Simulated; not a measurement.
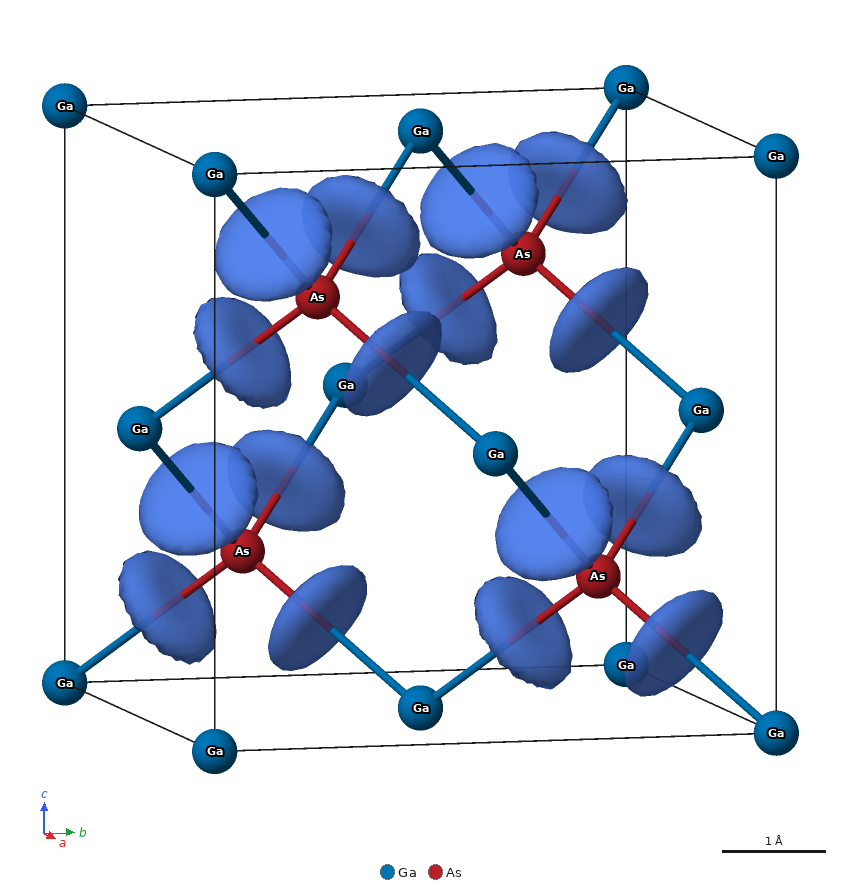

Figure. GaAs. Isosurface of the ELF at 0.7 (blue), seen slightly off an axis. Only the valence region is drawn (cores and ρ < 0.01 e/Å³ removed). Sticks mark near contacts.

Space group F-43m; a structure from a database of computed crystals, not necessarily the ambient phase.

Theory: DFT PBEsol, scalar-relativistic, plane waves, PAW.

In a PAW calculation such maps are meaningful between the atoms, not at the nuclei.

> Describe the localisation domains.

At this value the surface marks out 16 regions between bonded As–Ga atoms (shared pairs), counted in one cell of 8 atoms. Regions shared between cells count once. Along the contacts the grid gives the following. Ga–As (2.45 Å): the ELF peaks at about 0.80 between the atoms; a shared electron pair.

> Does the calculation give a band gap?

It is gapped, with a Kohn–Sham gap of 0.43 eV on the k-point mesh (the band edges may lie off the mesh, which would make the gap smaller).

The PBEsol cell relaxation behind this (2 atoms in its input) took 13 s of wall time on 4 threads of Intel Xeon at 2.7 GHz, with a peak memory of 0.44 GiB. The host was shared with other jobs. The program was a development build.
